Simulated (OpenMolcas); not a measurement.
**Cu³⁺: multiconfigurational calculation**

- system: Cu³⁺, among 6 point charges of −2 e at 1.99 Å, tetragonal octahedron (D4h), axial distortion 0.88, whose field is part of the energies.
- method: state-averaged CASSCF, active space 8 electrons in the shell 3d, basis ANO-RCC-VDZP, DKH2 scalar Hamiltonian, spin-orbit coupling by RASSI with atomic mean-field integrals (OpenMolcas)

### Input
```
&GATEWAY
Coord
1

Cu 0.0 0.0 0.0
Basis=ANO-RCC-VDZP
Group=XYZ
NoMove
AngMom=0.0 0.0 0.0
AMFI
XField
3 Angstrom 0
1.990000 0.000000 0.000000 -2.000000
0.000000 1.990000 0.000000 -2.000000
0.000000 0.000000 1.751200 -2.000000
&SEWARD
&RASSCF
FileOrb=start.orb
Symmetry=1
Spin=3
nActEl=8 0 0
Inactive=3 6
Ras2=5 0
CIRoot=10 10 1
SDav=10
CIMx=300
Iter=120 100
PrWF=0.3
OrbListing=Nothing
MaxOrb=0
>>> COPY $Project.JobIph JOB001
&RASSCF
FileOrb=start.orb
Symmetry=1
Spin=1
nActEl=8 0 0
Inactive=3 6
Ras2=5 0
CIRoot=15 15 1
SDav=15
CIMx=300
Iter=120 100
PrWF=0.3
OrbListing=Nothing
MaxOrb=0
>>> COPY $Project.JobIph JOB002
&RASSI
NrOfJobIphs=2 10 15
1 2 3 4 5 6 7 8 9 10
1 2 3 4 5 6 7 8 9 10 11 12 13 14 15
IphNames
JOB001
JOB002
EJob
SpinOrbit
DIPRint=1.0
SOCoupling=1000.0
Subsets=2
Property=9
'ANGMOM' 1 'ANGMOM' 2 'ANGMOM' 3 'MLTPL  1' 1 'MLTPL  1' 2 'MLTPL  1' 3
'AMFI' 1 'AMFI' 2 'AMFI' 3
SOProperty=3
'ANGMOM' 1 'ANGMOM' 2 'ANGMOM' 3
```

The file start.orb holds starting orbitals from an earlier step. A driver script formed the levels outside the program, from RASSI's spin-orbit matrix and the active-space energies, averaged over the components of each term or state.

Launched with:
```bash
OMP_NUM_THREADS=1 MOLCAS_MEM=1689 MOLCAS_PROJECT=a pymolcas a.inp > a.log  # once for each step of the input, in one work folder
```

### Output (extracts)
```
--- SEWARD ---
Basis set label: CU.ANO-RCC...5S4P2D1F.

      Electronic valence basis set:
      ------------------
      Associated Effective Charge  29.000000 au
      Associated Actual Charge     29.000000 au
      Nuclear Model: Point charge

      Shell  nPrim  nBasis  Cartesian Spherical Contaminant
         s      21       5        X
         p      15       4        X
         d      10       2                 X
         f       6       1                 X
                  Relativistic Douglas-Kroll-Hess integrals:
                    - DKH order of Hamiltonian: 2
                    - DKH order of Properties : 0
                  Atomic mean-field integrals
--- RASSCF ---
Wave function specifications:
      -----------------------------

      Number of closed shell electrons          18
      Number of electrons in active shells       8
      Max number of holes in RAS1 space          0
      Max nr of electrons in RAS3 space          0
      Number of inactive orbitals                9
      Number of active orbitals                  5
      Number of secondary orbitals              20
      Spin quantum number                      1.0
      State symmetry                             1
Orbital specifications:
      -----------------------

      Symmetry species                           1   2
                                                ag  au
      Frozen orbitals                            0   0
      Inactive orbitals                          3   6
      Active orbitals                            5   0
      RAS1 orbitals                              0   0
      RAS2 orbitals                              5   0
      RAS3 orbitals                              0   0
      Secondary orbitals                         7  13
      Deleted orbitals                           0   0
      Number of basis functions                 15  19
      Number of CSFs                            10
      Number of root(s) required                10
      Iter CI   SX   CI       RASSCF       Energy    max ROT     max BLB   max BLB  Level Ln srch  Step   QN
          iter iter root      energy       change     param      element    value   shift minimum  type update
 Nr of preliminary CI iterations:   1
      Total energies have been shifted. Add                -1000.00 au
        1   1    7    0  -660.48651443    0.00E+00  -1.56E-01*   6  13 1  8.07E-01*  0.00   0.00    SX    NO
        2   1    7    0  -660.78733415   -3.01E-01*  7.62E-02    4  10 2  4.85E-01*  0.29   0.00    SX    NO
        3   1    7    0  -660.85511637   -6.78E-02*  5.39E-02    6  12 2 -2.44E-01*  0.00   0.00    SX    NO
        4   1    7    0  -660.87117372   -1.61E-02*  4.20E-02    4  10 2  1.93E-01*  0.17   0.00    SX    NO
        5   1    7    0  -660.88286107   -1.17E-02* -1.64E-02    6  12 2 -1.44E-01*  0.00   0.58    LS   YES
        6   1    6    0  -660.89665728   -1.38E-02* -1.40E-03    6  12 2 -1.17E-02*  0.05   1.08    QN   YES
        7   1    5    0  -660.89673876   -8.15E-05*  3.64E-04    6   9 1  4.99E-04*  0.06   1.02    QN   YES
        8   1    5    0  -660.89673917   -4.10E-07*  1.41E-04    6   9 1  1.47E-04*  0.06   1.35    QN   YES
        9   1    4    0  -660.89673921   -3.52E-08*  2.71E-06    6  13 1 -1.25E-05   0.06   1.01    QN   YES
       10   1    2    0  -660.89673921   -7.48E-11   8.28E-07    6  13 1 -2.66E-06   0.06   1.26    QN   YES
      Convergence after 10 iterations
       11   1    2    0  -660.89673921   -6.59E-12   8.28E-07    4  10 2 -1.81E-07   0.06   1.26    QN   YES
      Natural orbitals and occupation numbers for root  1
      sym 1:   2.000000   1.000000   2.000000   2.000000   1.000000
      Natural orbitals and occupation numbers for root  2
      sym 1:   1.000000   1.000000   2.000000   2.000000   2.000000
      Natural orbitals and occupation numbers for root  3
      sym 1:   2.000000   1.182239   1.182239   1.817761   1.817761
::    RASSCF root number  1 Total energy:  -1660.94591506
::    RASSCF root number  2 Total energy:  -1660.93257440
::    RASSCF root number  3 Total energy:  -1660.93149592
::    RASSCF root number  4 Total energy:  -1660.93149592
::    RASSCF root number  5 Total energy:  -1660.92038719
::    RASSCF root number  6 Total energy:  -1660.91519423
::    RASSCF root number  7 Total energy:  -1660.91519423
::    RASSCF root number  8 Total energy:  -1660.83126195
::    RASSCF root number  9 Total energy:  -1660.83126195
::    RASSCF root number 10 Total energy:  -1660.81261123
--- RASSCF ---
Wave function specifications:
      -----------------------------

      Number of closed shell electrons          18
      Number of electrons in active shells       8
      Max number of holes in RAS1 space          0
      Max nr of electrons in RAS3 space          0
      Number of inactive orbitals                9
      Number of active orbitals                  5
      Number of secondary orbitals              20
      Spin quantum number                      0.0
      State symmetry                             1
Orbital specifications:
      -----------------------

      Symmetry species                           1   2
                                                ag  au
      Frozen orbitals                            0   0
      Inactive orbitals                          3   6
      Active orbitals                            5   0
      RAS1 orbitals                              0   0
      RAS2 orbitals                              5   0
      RAS3 orbitals                              0   0
      Secondary orbitals                         7  13
      Deleted orbitals                           0   0
      Number of basis functions                 15  19
      Number of CSFs                            15
      Number of root(s) required                15
      Iter CI   SX   CI       RASSCF       Energy    max ROT     max BLB   max BLB  Level Ln srch  Step   QN
          iter iter root      energy       change     param      element    value   shift minimum  type update
 Nr of preliminary CI iterations:   1
      Total energies have been shifted. Add                -1000.00 au
        1   1    5    0  -660.80014575    0.00E+00   2.95E-03    8  15 1 -1.18E-02*  0.05   0.00    SX    NO
        2   1    6    0  -660.80022845   -8.27E-05* -1.81E-03    6  12 2 -1.09E-02*  0.04   0.00    SX    NO
        3   1    6    0  -660.80024856   -2.01E-05*  1.57E-03    6  12 2  7.34E-03*  0.05   0.00    SX    NO
        4   1    6    0  -660.80026174   -1.32E-05*  1.29E-03    6  12 2 -6.31E-03*  0.04   0.00    SX    NO
        5   1    6    0  -660.80027046   -8.73E-06*  5.80E-04    6  12 2  5.17E-03*  0.05   0.55    LS   YES
        6   1    4    0  -660.80028935   -1.89E-05*  6.80E-06    8  15 1 -1.79E-05   0.04   1.00    QN   YES
        7   1    3    0  -660.80028935   -6.98E-10   2.54E-06    6  12 2 -4.93E-06   0.04   1.18    QN   YES
      Convergence after  7 iterations
        8   1    3    0  -660.80028935   -3.16E-11   2.54E-06    5   9 1 -4.45E-07   0.04   1.18    QN   YES
      Natural orbitals and occupation numbers for root  1
      sym 1:   1.755218   1.755218   1.244782   1.244782   2.000000
      Natural orbitals and occupation numbers for root  2
      sym 1:   1.775364   1.987810   1.987810   0.689526   1.559490
      Natural orbitals and occupation numbers for root  3
      sym 1:   1.339113   2.000000   1.660887   1.660887   1.339113
::    RASSCF root number  1 Total energy:  -1660.85540702
::    RASSCF root number  2 Total energy:  -1660.85462808
::    RASSCF root number  3 Total energy:  -1660.84676712
::    RASSCF root number  4 Total energy:  -1660.84117108
::    RASSCF root number  5 Total energy:  -1660.84117108
::    RASSCF root number  6 Total energy:  -1660.80903344
::    RASSCF root number  7 Total energy:  -1660.80903344
::    RASSCF root number  8 Total energy:  -1660.80848060
::    RASSCF root number  9 Total energy:  -1660.80093617
::    RASSCF root number 10 Total energy:  -1660.79759465
::    RASSCF root number 11 Total energy:  -1660.78672193
::    RASSCF root number 12 Total energy:  -1660.78672193
::    RASSCF root number 13 Total energy:  -1660.78121091
::    RASSCF root number 14 Total energy:  -1660.77954149
::    RASSCF root number 15 Total energy:  -1660.60592128
--- RASSI ---
SPIN-FREE ENERGIES:
  (Shifted by EMIN (a.u.) =      -1660.9459150578)

 SF State       Relative EMIN(au)   Rel lowest level(eV)    D:o, cm**(-1)      L_eff

     1             0.0000000000        0.0000000000              0.0000         3.0
     2             0.0133406552        0.3630177219           2927.9354         3.0
     3             0.0144191354        0.3923646618           3164.6344         3.0
     4             0.0144191354        0.3923646618           3164.6344         3.0
     5             0.0255278687        0.6946486950           5602.7196         3.0
     6             0.0307208320        0.8359564267           6742.4433         3.0
     7             0.0307208320        0.8359564267           6742.4433         3.0
    11             0.0905080361        2.4628491293          19864.2179         2.1
    12             0.0912869730        2.4840450825          20035.1748         2.4
    13             0.0991479398        2.6979528853          21760.4575         2.0
    14             0.1047439818        2.8502289450          22988.6468         2.2
    15             0.1047439818        2.8502289450          22988.6468         2.2
     8             0.1146531073        3.1198699864          25163.4485         1.1
     9             0.1146531073        3.1198699864          25163.4485         1.1
    10             0.1333038241        3.6273818463          29256.8077         1.0
    16             0.1368816147        3.7247384871          30042.0419         3.9
    17             0.1368816147        3.7247384871          30042.0419         3.9
    18             0.1374344540        3.7397820125          30163.3761         3.8
    19             0.1449788889        3.9450765423          31819.1882         3.9
    20             0.1483204047        4.0360038191          32552.5661         4.0
    21             0.1591931266        4.3318656560          34938.8528         4.0
    22             0.1591931266        4.3318656560          34938.8528         4.0
    23             0.1647041438        4.4818280721          36148.3812         4.0
    24             0.1663735698        4.5272554683          36514.7779         4.0
    25             0.3399937790        9.2517020412          74620.0093         0.1
     Dipole printing threshold changed to   1.00000000E+00
Eigenvalues of complex Hamiltonian:
   -----------------------------------
  (Shifted by EMIN (a.u.) =      -1660.9459150578)

 SO State       Relative EMIN(au)   Rel lowest level(eV)    D:o, cm**(-1)     J-value

     1            -0.0023131982        0.0000000000              0.0000         3.2
     2            -0.0022292715        0.0022837629             18.4198         2.8
     3            -0.0022292715        0.0022837629             18.4198         2.8
     4             0.0085926307        0.2967627235           2393.5528         3.4
     5             0.0101132072        0.3381397168           2727.2807         3.5
     6             0.0101132072        0.3381397168           2727.2807         3.5
     7             0.0117025969        0.3813892152           3076.1115         3.6
     8             0.0145178600        0.4579964273           3693.9903         2.4
     9             0.0151965730        0.4764651477           3842.9506         2.7
    10             0.0164147587        0.5096136698           4110.3114         2.3
    11             0.0166358653        0.5156302853           4158.8387         2.5
    12             0.0166358653        0.5156302853           4158.8387         2.5
    13             0.0234405383        0.7007948726           5652.2918         2.2
    14             0.0255608783        0.7584922627           6117.6527         2.0
    15             0.0268889988        0.7946322634           6409.1414         2.6
    16             0.0268889988        0.7946322634           6409.1414         2.6
    17             0.0302607431        0.8863820988           7149.1538         2.1
    18             0.0318421512        0.9294144040           7496.2327         1.7
    19             0.0318421512        0.9294144040           7496.2327         1.7
    20             0.0364408431        1.0545511861           8505.5289         1.5
    21             0.0366509849        1.0602694368           8551.6497         1.3
    22             0.0900349674        2.5129216045          20268.0796         1.2
    23             0.0910963316        2.5418027937          20501.0221         2.4
    24             0.0971896090        2.7076093201          21838.3419         1.0
    25             0.1026394774        2.8559077949          23034.4498         2.0
    26             0.1026394774        2.8559077949          23034.4498         2.0
    27             0.1139063825        3.1624958998          25507.2496         1.1
    28             0.1151021654        3.1950348105          25769.6936         1.1
    29             0.1163831487        3.2298921419          26050.8370         1.6
    30             0.1163831487        3.2298921419          26050.8370         1.6
    31             0.1164143433        3.2307409894          26057.6834         1.4
    32             0.1167740656        3.2405295327          26136.6333         1.1
    33             0.1329484008        3.6806556147          29686.4896         1.9
    34             0.1336461465        3.6996422435          29839.6271         1.6
    35             0.1336461465        3.6996422435          29839.6271         1.6
    36             0.1375230268        3.8051375313          30690.5039         3.5
    37             0.1375230268        3.8051375313          30690.5039         3.5
    38             0.1386797361        3.8366131926          30944.3723         3.4
    39             0.1451530407        4.0127607849          32365.0984         3.5
    40             0.1484562499        4.1026456863          33090.0690         3.5
    41             0.1593413953        4.3988455829          35479.0823         2.9
Weights of the five most important spin-orbit-free states for each spin-orbit state.

 SO State  Total energy (au)           Spin-free states, spin, and weights
 -------------------------------------------------------------------------------------------------------
    1        -0.002313       1 1.0  0.8788    4 1.0  0.0597    3 1.0  0.0597   20 0.0  0.0006    6 1.0  0.0005
    2        -0.002229       1 1.0  0.8921    2 1.0  0.0594    4 1.0  0.0352    3 1.0  0.0060    7 1.0  0.0042
    3        -0.002229       1 1.0  0.8921    2 1.0  0.0594    3 1.0  0.0352    4 1.0  0.0060    6 1.0  0.0042
    4         0.008593       2 1.0  0.5089    3 1.0  0.2279    4 1.0  0.2279    6 1.0  0.0170    7 1.0  0.0170
    5         0.010113       2 1.0  0.4392    4 1.0  0.4086    3 1.0  0.0735    5 1.0  0.0601    7 1.0  0.0145
    6         0.010113       2 1.0  0.4392    3 1.0  0.4086    4 1.0  0.0735    5 1.0  0.0601    6 1.0  0.0145
    7         0.011703       3 1.0  0.3974    4 1.0  0.3974    5 1.0  0.1947    6 1.0  0.0037    7 1.0  0.0037
    8         0.014518       4 1.0  0.4333    3 1.0  0.4333    1 1.0  0.1145    7 1.0  0.0082    6 1.0  0.0082
    9         0.015197       4 1.0  0.4704    3 1.0  0.4704    7 1.0  0.0295    6 1.0  0.0295   23 0.0  0.0002
   10         0.016415       2 1.0  0.4560    3 1.0  0.2691    4 1.0  0.2691    6 1.0  0.0025    7 1.0  0.0025
   11         0.016636       2 1.0  0.4659    4 1.0  0.2725    1 1.0  0.1014    5 1.0  0.0879    3 1.0  0.0598
   12         0.016636       2 1.0  0.4659    3 1.0  0.2725    1 1.0  0.1014    5 1.0  0.0879    4 1.0  0.0598
```

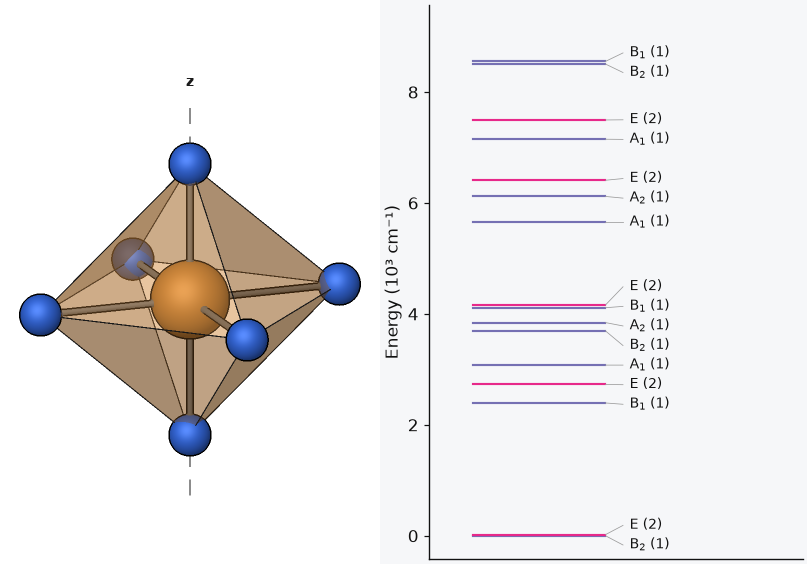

Cu³⁺ (3d⁸) among 6 point charges of −2 e at 1.99 Å, arranged as: tetragonal octahedron (D4h), axial distortion 0.88, with its levels. Labels give the representation in O, Td, D4 or D3 as the site allows (double group for half-integer spin) where it could be assigned and, in brackets, the degeneracy; spin-free states, where drawn, share the zero of the spin-orbit levels. The ground level is B₂, non-degenerate, 100 % from states of spin multiplicity 3. The next level lies at 18 cm⁻¹ (E).

### Summary

- outcome: converged
- energy of the lowest spin-free term: −1660.94592 hartree
- energy of the lowest spin-orbit level: −1660.94823 hartree
- largest spread among components of a term: 0.0 cm⁻¹
- hardware: 1 thread of Intel Xeon (Sapphire Rapids), 176 GiB of memory available, shared host
- wall time: 7.3 s

### Notes

Without dynamic correlation the splittings between terms come out too large, often by 20 to 50 %. To bear in mind: point charges lack covalency, field too small at true ligand charges.
